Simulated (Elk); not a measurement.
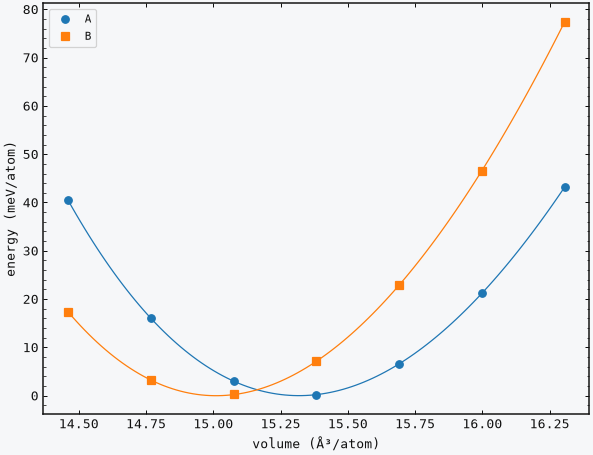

The figure compares two calculations of the energy against volume, each curve from its own zero. The first is for NbRh, space group P4/mmm (No. 123).

The cell holds 2 atoms.

Calculation (Elk 11.2.3 (patched build)): all-electron LAPW DFT, no spin polarisation; energies at scaled volumes of the given cell, shape and fractions fixed, counted from the fit's minimum, third-order Birch-Murnaghan fit. Level: PBEsol.

k mesh 9×9×7; occupations Fermi–Dirac; smearing width 0.05 eV; potentials APW+lo converged; program settings rgkmax 10.

In the second, the level changes from PBEsol to LDA.

**Which of A and B is the second calculation, and what did the change do?**

B. The equilibrium volume falls from 15.32 to 15.01 Å³/atom (−2.0 %) and the bulk modulus rises from 243 to 258 GPa (+6.2 %).

For both, limits of the calculation: shape and atomic fractions are frozen while scaling, which makes layered, chain and framework solids too stiff.

V0 and the bulk modulus come from third-order Birch–Murnaghan fits.

Wall times with 2 atoms in the input: LDA equation of state, 5.4 min on 2 threads of Intel Xeon 6975P-C (Granite Rapids); PBEsol equation of state, 8.6 min on 2 threads of Arm Neoverse V2. Launch command: `OMP_NUM_THREADS=2 elk`. This isn't a like-for-like benchmark. The hosts were shared with other jobs.
